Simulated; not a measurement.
# How the lattice of AlAs takes up heat

AlAs (space group F4̄3m, No. 216); a = 5.629 Å. The phonons behind the curve were computed with LDA from displaced atoms in supercells that cover a 6 × 6 × 6 mesh of wavevectors (a plane-wave cutoff of 420 eV and 6 × 6 × 6 k-points for the unit cell), at the computed lattice constants.

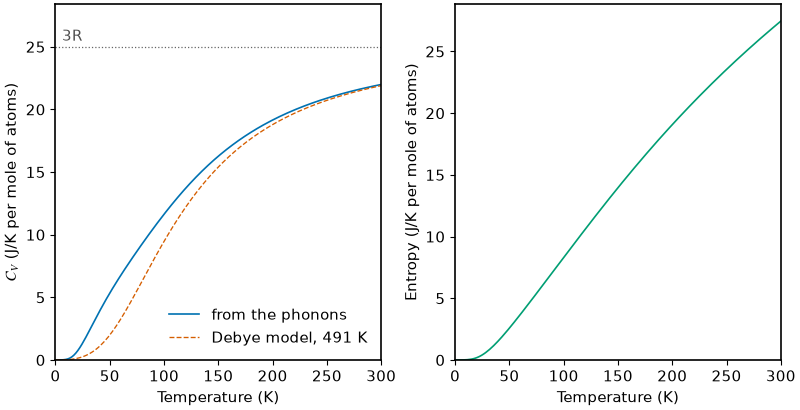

At 300 K the heat capacity is 22.0 J/K per mole of atoms, 88 % of the classical 3R = 24.9. Half of 3R is reached at 108 K. The highest phonon frequency is 395 cm⁻¹, which corresponds to 568 K: far below that temperature the stiffest modes are hardly excited. The dashed line is a Debye model with 491 K, taken from the second moment of the spectrum. It departs most near 58 K, where it is 3.5 J/K lower than the sum over the computed modes. The vibrational entropy at 300 K is 27.4 J/K per mole of atoms. The calculation is harmonic and at constant volume, so a measured heat capacity at constant pressure lies somewhat higher at high temperature.

The run (finite-displacement phonons and thermal conductivity, LDA, AlAs, 2 atoms in the unit cell, k-mesh 6×6×6, cutoff 420 eV, q-mesh 6×6×6, third-order supercell 3×3×3, dense mesh 19×19×19) took 63 min on 4 threads of Arm Neoverse V2, shared host.
